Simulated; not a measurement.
# C: rattled cells, part 2 of 2

Aim: for C, see what random moves of the atoms cost.

DFT PBE, scalar-relativistic, plane waves, PAW. Earlier steps stand in the parts before.

### Step 6. At rms move = 0.160 Å

The input, input.yaml:

```yaml
crystal:
  lattice:
    - [3.8862387927, 0.1333428844, -0.2104737297]
    - [-0.1333428844, -3.2355951565, -0.0184748422]
    - [0.2104737297, -0.0184748422, -3.5086148424]
  atoms:
    - { symbol: C, position: [0.4992209975, 0.0138660336, 0.0156393567] }
    - { symbol: C, position: [0.0753612558, 0.4735175729, -0.012454795] }
    - { symbol: C, position: [-0.0220314651, 0.0010897004, 0.4886956115] }
    - { symbol: C, position: [0.4850010985, 0.5478313656, 0.5284584232] }
    - { symbol: C, position: [0.7679322178, 0.7202814146, 0.7640902386] }
    - { symbol: C, position: [0.2270261101, 0.2530771642, 0.7161111122] }
    - { symbol: C, position: [0.233577794, 0.7341995204, 0.2247507775] }
    - { symbol: C, position: [0.7339119914, 0.2561372282, 0.2747092753] }
basis:
  ecutwfc: 300.0
kpoints:
  mp_grid: { grid: [4, 4, 4] }
hamiltonian:
  xc: pbe
scf:
  occupations: { method: gaussian, width: 0.05 }
output:
  forces: true
  stress: true
  eigenvalues: true
```

Command:

```console
dft run input.yaml --threads 1 --pin off --max-ram 2560MiB --backend cpu --events-out ev --progress --plain --runs-dir out
```

Log, cut to the lines that bear on the results:

```text
Warning: basis.ecutwfc = 300 eV is below the records' recommended 420 eV, and the density's cutoff is lower with it unless basis.ecutrho_ratio is high enough to keep the records' density cutoff: compare with a run at a higher cutoff
Warning: RAYON_NUM_THREADS=1 ignored (pool sized by the plan → 1); use --threads N
[...]
Pseudopotentials: kind: paw
Pseudopotential: C, paw, valence charge 4, recommended cutoff 420 eV (normal), C.paw
Functional definition: PBE
[...]
Crystal: 8 atoms, lattice volume = 43.910 Å³
Basis set: ecut = 300 eV, 515 PW (Γ), exchange–correlation on 48×40×40 points (8 copies of the dense FFT grid, shifted against one another)
Bands: 24, of which v1, the nominal top of the filled ones, is band 16 counted from 1 (15 counted from 0)
Symmetry: 1 space group operations
Space group: P1 (ITA 1), of the structure as read, at distance tolerance 3.5e-5 Å
k-points: 36 of 64 (time reversal used)
[...]
SCF iter   1: F=—  HF=-1997.811298 eV  |F-HF|=—  |Δ(HF+E_count)|=         —  Δρ=1.58e-2  dr2=5.85e-2  ethr=1.77e-3  ⟨swp⟩=6.0  Hψ=4248  notcnv=0  defer=8
[...]
SCF iter   6: F=-1997.809781 eV  HF=-1997.809781 eV  |F-HF|=1.78e-9  |Δ(HF+E_count)|=   5.68e-8  Δρ=4.08e-6  dr2=3.50e-9  ethr=3.13e-10  ⟨swp⟩=8.3  Hψ=3541  notcnv=0
[...]
SCF converged after 6 iterations
Free energy (F): -1997.809781 eV
[...]
E sigma→0 (E₀):  -1997.809781 eV
Entropy (-TS):   -0.000000 eV (-0.000 meV/atom)
Fermi energy:    14.969912 eV
[...]
--- Forces (eV/Å), atoms counted from 1 ---
  atom   1  C      2.96265830     1.68008968     1.19490823
  atom   2  C    -13.05354574    -1.69526133    -3.54874340
  atom   3  C      0.96249057     0.99536520     0.11232125
  atom   4  C      3.36319310     4.83863038     4.42278456
  atom   5  C     -3.22513611    -4.31607154    -0.71928215
  atom   6  C      4.71829019     4.03508207     0.56471630
  atom   7  C      3.63198625    -5.33446594    -4.63897638
  atom   8  C      0.64005142    -0.20338238     2.61226884
[...]
--- Stress (GPa, compression-positive) ---
      -47.382695     -41.351952      47.898419
      -41.351950      97.053486      -1.118240
       47.898420      -1.118230      69.770387
  P = ⅓ Tr σ = 39.8137 GPa (398.137 kbar)
--- Band table (eV; the first three rows and the last of 36) ---
[... band rows left out ...]
[...]
```

Run time: 4.5 s. Hardware: 1 thread of AMD EPYC (Zen 3), shared host; peak memory 0.31 GiB.

### Step 7. Point rms move = 0.275 Å

The input, input.yaml:

```yaml
crystal:
  lattice:
    - [3.6351723948, 0.0478717952, 0.0055370559]
    - [-0.0478717952, -3.7995149705, -0.001018294]
    - [-0.0055370559, -0.001018294, -3.6213451457]
  atoms:
    - { symbol: C, position: [0.4791981392, 0.0056526878, 0.0513560913] }
    - { symbol: C, position: [-0.0105553837, 0.4784840515, 0.0029396207] }
    - { symbol: C, position: [0.0902593387, -0.0349771481, 0.4974376943] }
    - { symbol: C, position: [0.4510147821, 0.5302506114, 0.4579806031] }
    - { symbol: C, position: [0.8379796825, 0.7450247144, 0.684128366] }
    - { symbol: C, position: [0.1756272443, 0.2144714607, 0.7141887393] }
    - { symbol: C, position: [0.2663768901, 0.7908430495, 0.3178377631] }
    - { symbol: C, position: [0.7100993069, 0.2702505727, 0.2741311222] }
basis:
  ecutwfc: 300.0
kpoints:
  mp_grid: { grid: [4, 4, 4] }
hamiltonian:
  xc: pbe
scf:
  occupations: { method: gaussian, width: 0.05 }
output:
  forces: true
  stress: true
  eigenvalues: true
```

Command:

```console
dft run input.yaml --threads 1 --pin off --max-ram 2560MiB --backend cpu --events-out ev --progress --plain --runs-dir out
```

Log, cut to the lines that bear on the results:

```text
[...]
SCF converged after 7 iterations
Free energy (F): -1990.951155 eV
[...]
E sigma→0 (E₀):  -1990.950442 eV
Entropy (-TS):   -0.001426 eV (-0.178 meV/atom)
Fermi energy:    12.370177 eV
[...]
--- Forces (eV/Å), atoms counted from 1 ---
  atom   1  C      3.70884508    -2.03097717     3.39180854
  atom   2  C     -2.95065243     0.65489776     3.48066175
  atom   3  C    -20.00143917    -8.60469479    -9.38391969
  atom   4  C      8.63836166     8.65743800    -6.46710377
  atom   5  C     -7.88834129     3.75803061    -8.39077336
  atom   6  C      8.37106523   -11.61606912   -10.50770469
  atom   7  C     11.04998220    10.97016279    21.57171684
  atom   8  C     -0.92783491    -1.78877996     6.30537447
[...]
--- Stress (GPa, compression-positive) ---
       43.629071      28.661627      17.911156
       28.661625      50.780856      34.617430
       17.911164      34.617440      40.122625
  P = ⅓ Tr σ = 44.8442 GPa (448.442 kbar)
--- Band table (eV; the first three rows and the last of 36) ---
  k-point 0: bands = ["-10.1042", "-3.7092", "-3.3841", "-2.0790", "-0.4052", "0.4533", "1.1532", "3.2271", "4.1255", "4.9649", "5.4638", "6.5487", "7.4790", "11.1558", "11.5694", "11.8430", "12.3276", "13.3831", "14.6723", "15.2533", "16.3622", "16.9851", "17.8331", "19.6121"]
[...]
```

Wall time 5.7 s (1 thread of AMD EPYC (Zen 3), shared host); peak memory 0.32 GiB.

### Step 8. Point rms move = 0.205 Å

The input, input.yaml:

```yaml
crystal:
  lattice:
    - [3.5172501629, -0.0081296277, -0.0179812877]
    - [0.0081296277, -3.5774582143, 0.0251135026]
    - [0.0179812877, 0.0251135026, -3.5716218596]
  atoms:
    - { symbol: C, position: [0.4819725326, -0.0308103662, -0.0421291933] }
    - { symbol: C, position: [0.0880740178, 0.5519876605, -0.0016275129] }
    - { symbol: C, position: [-0.0356173526, -0.0122504024, 0.4891053243] }
    - { symbol: C, position: [0.4602407018, 0.5090460478, 0.4785649172] }
    - { symbol: C, position: [0.7122419683, 0.7200536476, 0.8112202345] }
    - { symbol: C, position: [0.2599572078, 0.2488843706, 0.7699961708] }
    - { symbol: C, position: [0.2775049447, 0.7829042357, 0.2327651166] }
    - { symbol: C, position: [0.7556259795, 0.2301848064, 0.2621049428] }
basis:
  ecutwfc: 300.0
kpoints:
  mp_grid: { grid: [4, 4, 4] }
hamiltonian:
  xc: pbe
scf:
  occupations: { method: gaussian, width: 0.05 }
output:
  forces: true
  stress: true
  eigenvalues: true
```

Command:

```console
dft run input.yaml --threads 1 --pin off --max-ram 2560MiB --backend cpu --events-out ev --progress --plain --runs-dir out
```

Log, cut to the lines that bear on the results:

```text
Warning: basis.ecutwfc = 300 eV is below the records' recommended 420 eV, and the density's cutoff is lower with it unless basis.ecutrho_ratio is high enough to keep the records' density cutoff: compare with a run at a higher cutoff
Warning: RAYON_NUM_THREADS=1 ignored (pool sized by the plan → 1); use --threads N
[...]
Pseudopotentials: kind: paw
Pseudopotential: C, paw, valence charge 4, recommended cutoff 420 eV (normal), C.paw
Functional definition: PBE
[...]
Crystal: 8 atoms, lattice volume = 44.937 Å³
Basis set: ecut = 300 eV, 507 PW (Γ), exchange–correlation on 40×48×48 points (8 copies of the dense FFT grid, shifted against one another)
Bands: 24, of which v1, the nominal top of the filled ones, is band 16 counted from 1 (15 counted from 0)
Symmetry: 1 space group operations
Space group: P1 (ITA 1), of the structure as read, at distance tolerance 3.6e-5 Å
k-points: 36 of 64 (time reversal used)
[...]
SCF iter   1: F=—  HF=-1997.702985 eV  |F-HF|=—  |Δ(HF+E_count)|=         —  Δρ=1.56e-2  dr2=4.98e-2  ethr=1.77e-3  ⟨swp⟩=5.9  Hψ=4178  notcnv=0  defer=5
[...]
SCF iter   7: F=-1997.707362 eV  HF=-1997.707362 eV  |F-HF|=1.58e-9  |Δ(HF+E_count)|=   6.58e-8  Δρ=4.58e-6  dr2=8.77e-9  ethr=3.13e-10  ⟨swp⟩=9.3  Hψ=3621  notcnv=0
[...]
SCF converged after 7 iterations
Free energy (F): -1997.707362 eV
[...]
E sigma→0 (E₀):  -1997.706994 eV
Entropy (-TS):   -0.000736 eV (-0.092 meV/atom)
Fermi energy:    14.778084 eV
[...]
--- Forces (eV/Å), atoms counted from 1 ---
  atom   1  C      2.42351552    -9.69484080    -6.64845090
  atom   2  C    -12.09589561     8.07173867     1.28204109
  atom   3  C      2.82782366    -1.06377988    -3.18088491
  atom   4  C      7.06783952     4.19961946    -3.42114960
  atom   5  C      9.08503804     2.70942717    11.29563322
  atom   6  C     -3.07743800    -1.54971092     6.00748182
  atom   7  C     -4.23635187     0.92048777    -6.90495707
  atom   8  C     -1.99453044    -3.59298696     1.57026094
[...]
--- Stress (GPa, compression-positive) ---
       44.824994       0.615765      13.292439
        0.615773      38.986861      11.350275
       13.292442      11.350279      33.378946
  P = ⅓ Tr σ = 39.0636 GPa (390.636 kbar)
--- Band table (eV; the first three rows and the last of 36) ---
[... band rows left out ...]
[...]
```

It took 5.1 s on 1 thread of AMD EPYC (Zen 3), shared host; peak memory 0.31 GiB.

### Step 9. The scan collected

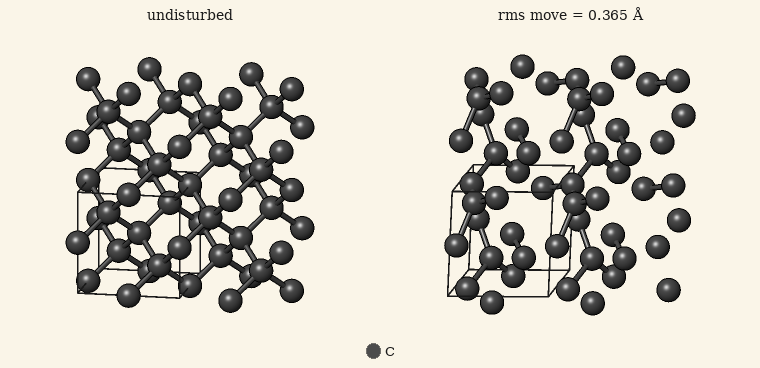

The undisturbed cell and the costliest point of the scan, at one scale, with neighbouring cells.

Collected from the runs (energy zero: the undisturbed cell):

```
rms move (Å)  ΔE (meV/atom)  largest force (eV/Å)  shortest distance (Å)  pressure (GPa)  gap on the mesh (eV)
       0.000            0.0                  0.00                   1.54             1.2                  4.11
       0.160          976.9                 13.63                   1.31            39.8                  0.00
       0.205          989.7                 14.75                   1.30            39.1                  0.04
       0.275         1834.2                 26.60                   1.14            44.8                  0.00
       0.365         3078.8                 42.40                   1.04            95.7                  0.00
```

Where the gap reads zero, the mesh chosen for the insulator is on the coarse side.

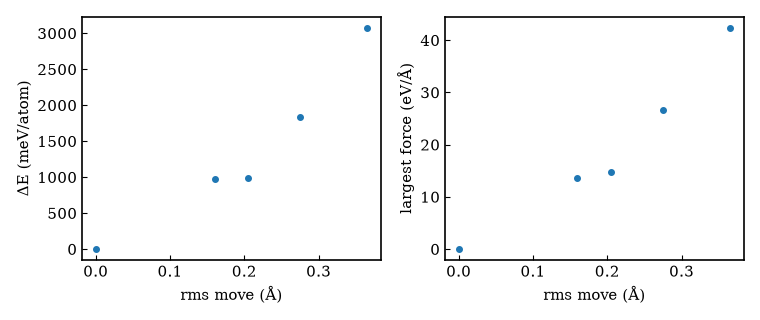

ΔE and largest force along the scan.

### Step 10. Summary of results

This closing draws on all 2 parts.

| quantity | value |
| --- | --- |
| costliest cell | 3078.8 meV/atom at an rms move of 0.365 Å |

**Reading.** Cutoff, mesh or smearing here differ from converged choices, so read the numbers with care. The cost runs from 976.9 to 3078.8 meV/atom. Energy over the square of the rms move lies between 23.1 and 38.3 eV/Å² per atom; a harmonic solid under isotropic random moves would keep it roughly constant, while strain and close contacts change it. The gap on the mesh, 4.11 eV at the start, reads zero at rms move = 0.160. The settings are coarse, so take the values as rough. Where forces pass 15 eV/Å atoms stand far too close, the PAW spheres overlap strongly and those numbers are rough.
